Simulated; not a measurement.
This input was run:

```
crystal:
  lattice:
    - [4.1672666313, 0.0, 0.0]
    - [2.0832812448, 3.6091620124, 0.0]
    - [0.0, 0.0, 23.0531479708]
  atoms:
    - { symbol: Te, position: [0.3325684824, 0.3325684824, 0.326452392] }
    - { symbol: Au, position: [0.9995553145, 0.9995553145, 0.3875701919] }
    - { symbol: Te, position: [0.666649248, 0.666649248, 0.4541752142] }
    - { symbol: Te, position: [0.3325640336, 0.3325640336, 0.5458247862] }
    - { symbol: Au, position: [0.9996579732, 0.9996579732, 0.612429809] }
    - { symbol: Te, position: [0.6666448014, 0.6666448014, 0.6735476068] }
basis:
  ecutwfc: 420
kpoints:
  mp_grid: { grid: [9, 9, 1] }
  band_path:
    path:
      - [0.5, 0, 0]
      - [0, 0, 0]
      - [0.6666666666667, 0.3333333333333, 0]
      - [0.5, 0, 0]
    npoints: 12
hamiltonian:
  xc: pbe
  dispersion: d3bj
scf:
  occupations: { method: gaussian, width: 0.1 }
  n_extra_bands: 36
output:
  forces: true
  eigenvalues: true
  populations: true
  fatbands: true
  write_density: true
  write_potential: true
  elf: true
  volumetric_format: npy
magnetization:
  noncollinear: true
  spin_orbit: true
efield:
  axis: 3
  dipole_correction: true
  ramp_width: 0.04
```

Launched with:
```bash
dft run input.yaml --threads 2 --pin off --max-ram 5632MiB --backend cpu --events-out ev --progress --plain --runs-dir out
```

What will the band structure look like? The path is M–Γ–K–M.

A metal: bands cross the Fermi level along this path. The last band that the electron count would fill rises to 0.59 eV above the Fermi level between Γ and K, leaving holes there, and the next band dips to 0.36 eV below it at K, holding electrons: an overlap of 0.95 eV. Bands cross the Fermi level on every line of the path. At M the nearest levels lie 0.08 eV below and 0.08 eV above the Fermi level.

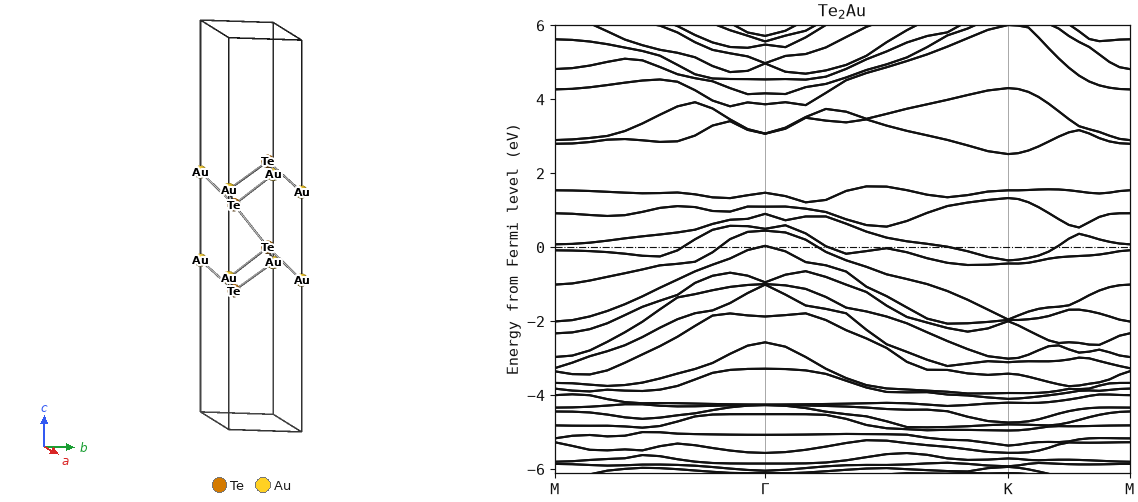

Band structure, beside the structure. Energies are counted from the Fermi level.

Cost: the PBE+D3(BJ) single point with spin-orbit coupling behind this (6 atoms in its input) took 12 min of wall time on 2 threads of Arm Neoverse V2, with a peak memory of 3.2 GiB. The host was shared, and the program was a development build.
